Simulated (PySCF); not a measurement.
# NO+ (SMILES N#[O+]) at revPBE/aug-cc-pVTZ

Aim: the vertical singlet–triplet gap of NO+ at revPBE/aug-cc-pVTZ, from 2 runs. 

Program for the calculation: PySCF 2.14.0.

2 further runs of the same task are left out: 2 set aside as unsound or not needed. Runs told in other sessions of the task aren't counted.

## Step 1: The structure to begin with

The species is NO+ (2 atoms), meant as a singlet with charge +1. As SMILES, `N#[O+]`. The bond length is the measured one.

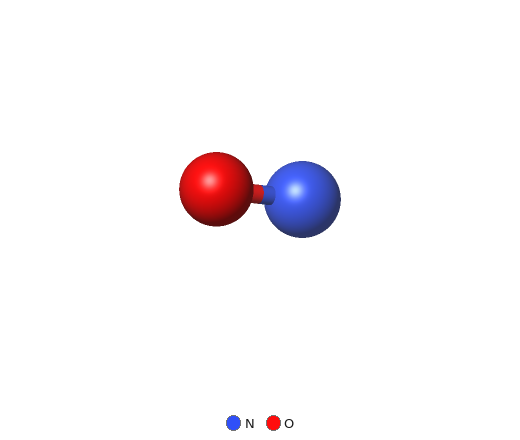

The structure, seen from a chosen angle (nitrogen blue, oxygen red).

## Step 2: The energy at revPBE/aug-cc-pVTZ

Contents of input.xyz:

```xyz
2
NO
N      0.000000     0.000000     0.000000
O      0.000000     0.000000     1.063220
```

Contents of job.py:

```python
from pyscf import gto, dft

mol = gto.M(
    atom='input.xyz',
    basis='aug-cc-pvtz',
    max_memory=1860,
    verbose=4,
    charge=1,
)

mf = dft.RKS(mol, xc='revpbe')
mf.conv_tol = 1e-10
mf.grids.level = 5
mf.kernel()
if not mf.converged:
    mf = mf.newton().run(mf.mo_coeff, mf.mo_occ)

e_final = mf.e_tot
print(f'total energy: {e_final:.8f} hartree')
```

Started as:

```
$ OMP_NUM_THREADS=1 python job.py
```

Output:

```text
PySCF version 2.14.0

[INPUT] num. atoms = 2
[INPUT] num. electrons = 14
[INPUT] charge = 1
[INPUT] spin (= nelec alpha-beta = 2S) = 0
[INPUT] symmetry False subgroup None
[INPUT] Mole.unit = angstrom
[INPUT] Symbol           X                Y                Z      unit          X                Y                Z       unit  Magmom
[INPUT]  1 N      0.000000000000   0.000000000000   0.000000000000 AA    0.000000000000   0.000000000000   0.000000000000 Bohr   0.0
[INPUT]  2 O      0.000000000000   0.000000000000   1.063220000000 AA    0.000000000000   0.000000000000   2.009194610160 Bohr   0.0

nuclear repulsion = 27.8718645355806
number of shells = 26
number of NR pGTOs = 116
number of NR cGTOs = 92
basis = aug-cc-pvtz
ecp = {}

******** <class 'pyscf.dft.rks.RKS'> ********
method = RKS
initial guess = minao
damping factor = 0
level_shift factor = 0
DIIS = <class 'pyscf.scf.diis.CDIIS'>
diis_start_cycle = 1
diis_space = 8
diis_damp = 0
SCF conv_tol = 1e-10
SCF conv_tol_grad = None
SCF max_cycles = 50
direct_scf = True
direct_scf_tol = 1e-13
XC library pyscf.dft.libxc version 7.0.0
    S. Lehtola, C. Steigemann, M. J.T. Oliveira, and M. A.L. Marques.,  SoftwareX 7, 1–5 (2018)
XC functionals = revpbe
    Y. Zhang and W. Yang.,  Phys. Rev. Lett. 80, 890 (1998)
    J. P. Perdew, K. Burke, and M. Ernzerhof.,  Phys. Rev. Lett. 77, 3865 (1996)
    J. P. Perdew, K. Burke, and M. Ernzerhof.,  Phys. Rev. Lett. 78, 1396 (1997)
radial grids:
    Treutler-Ahlrichs [JCP 102, 346 (1995); DOI:10.1063/1.469408] (M4) radial grids

becke partition: Becke, JCP 88, 2547 (1988); DOI:10.1063/1.454033
pruning grids: <function nwchem_prune>
grids dens level: 5
symmetrized grids: False
atomic radii adjust function: <function treutler_atomic_radii_adjust>
small_rho_cutoff = 0
Set gradient conv threshold to 1e-05
Initial guess from minao.
tot grids = 85096
init E= -130.340986533767
  HOMO = -0.439683494394341  LUMO = -0.109617614953252  gap/eV = 8.98155
cycle= 1 E= -129.494498830504  delta_E= 0.846  |g|= 0.579  |ddm|= 1.22
  HOMO = -0.91734049324775  LUMO = -0.600331693707363  gap/eV = 8.62625
cycle= 2 E= -129.008601109517  delta_E= 0.486  |g|= 1.83  |ddm|= 0.816
  HOMO = -0.88951134625642  LUMO = -0.580043727481487  gap/eV = 8.42104
cycle= 3 E= -129.557012948356  delta_E= -0.548  |g|= 0.247  |ddm|= 0.638
  HOMO = -0.852053568464157  LUMO = -0.535094494681556  gap/eV = 8.62490
cycle= 4 E= -129.56655688662  delta_E= -0.00954  |g|= 0.0139  |ddm|= 0.0928
  HOMO = -0.848902594545997  LUMO = -0.53128520769458  gap/eV = 8.64281
cycle= 5 E= -129.566583461121  delta_E= -2.66e-05  |g|= 0.00342  |ddm|= 0.00983
  HOMO = -0.848300717703708  LUMO = -0.530929441145688  gap/eV = 8.63611
cycle= 6 E= -129.566585488906  delta_E= -2.03e-06  |g|= 0.000462  |ddm|= 0.00167
  HOMO = -0.848343474951253  LUMO = -0.530960067192502  gap/eV = 8.63644
cycle= 7 E= -129.56658552174  delta_E= -3.28e-08  |g|= 3.95e-05  |ddm|= 0.000206
  HOMO = -0.848340657777158  LUMO = -0.530955450764932  gap/eV = 8.63649
cycle= 8 E= -129.566585522016  delta_E= -2.76e-10  |g|= 6.47e-06  |ddm|= 1.89e-05
  HOMO = -0.84834008001059  LUMO = -0.530955136253787  gap/eV = 8.63648
cycle= 9 E= -129.566585522024  delta_E= -7.87e-12  |g|= 1.29e-07  |ddm|= 2.21e-06
  HOMO = -0.848340135247472  LUMO = -0.530955168991591  gap/eV = 8.63648
Extra cycle  E= -129.566585522023  delta_E= 6.54e-13  |g|= 1.03e-07  |ddm|= 1.49e-07
converged SCF energy = -129.566585522023
total energy: -129.56658552 hartree
```

Run time: 4.5 s. Hardware: 1 thread of Arm Neoverse V2, shared host; peak memory 0.42 GiB.

## Step 3: The triplet

Contents of job.py:

```python
from pyscf import gto, dft

mol = gto.Mole()
mol.atom = [
    ('N', (0.000000, 0.000000, 0.000000)),
    ('O', (0.000000, 0.000000, 1.063220)),
]
mol.basis = 'aug-cc-pvtz'
mol.verbose = 3
mol.spin = 2
mol.charge = 1
mol.max_memory = 1860
mol.build()

ks = dft.UKS(mol)
ks.xc = 'revpbe'
ks.grids.level = 5
ks.conv_tol = 1e-10
ks.kernel()
if not ks.converged:
    ks = ks.newton().run(ks.mo_coeff, ks.mo_occ)

e_final = ks.e_tot
print(f'total energy: {e_final:.8f} hartree')
```

Started as:

```
$ OMP_NUM_THREADS=1 python job.py
```

Output:

```text
WARN: HOMO -0.109617614953252 >= LUMO -0.439683494394345

WARN: HOMO -0.603579227249803 >= LUMO -0.845979662125007

WARN: HOMO -0.621811731252683 >= LUMO -0.847621491625606

WARN: HOMO -0.558908349835211 >= LUMO -0.789462851194063

WARN: HOMO -0.561524602090333 >= LUMO -0.791313840635059

WARN: HOMO -0.562002209161746 >= LUMO -0.790095939091831

WARN: HOMO -0.562136552710056 >= LUMO -0.789895165521795

WARN: HOMO -0.562182616192749 >= LUMO -0.789879136695863

WARN: HOMO -0.562163970251852 >= LUMO -0.789858908714287

WARN: HOMO -0.562163474605842 >= LUMO -0.789861215609776

WARN: HOMO -0.562164157604707 >= LUMO -0.789858643926944

WARN: HOMO -0.562164234209665 >= LUMO -0.789858514498807

WARN: HOMO -0.562164191312841 >= LUMO -0.789858401685215

converged SCF energy = -129.289056234857  <S^2> = 2.0075231  2S+1 = 3.0050112
total energy: -129.28905623 hartree
```

Wall time 8.7 s (1 thread of Arm Neoverse V2, shared host); peak memory 0.43 GiB.

## Step 4: What came out

At revPBE/aug-cc-pVTZ:

```
                                        quantity          value
                           singlet: total energy  -129.56659 Eh
                            singlet: HOMO energy      -23.08 eV
                            singlet: LUMO energy      -14.45 eV
                          singlet: HOMO–LUMO gap        8.64 eV
                           triplet: total energy  -129.28906 Eh
     triplet: HOMO energy (highest over α and β)      -15.30 eV
                                   triplet: ⟨S²⟩          2.008
vertical energy of the triplet above the singlet       7.552 eV
```

**Reading.** At this shape the triplet lies 7.55 eV (174 kcal/mol) above the singlet.
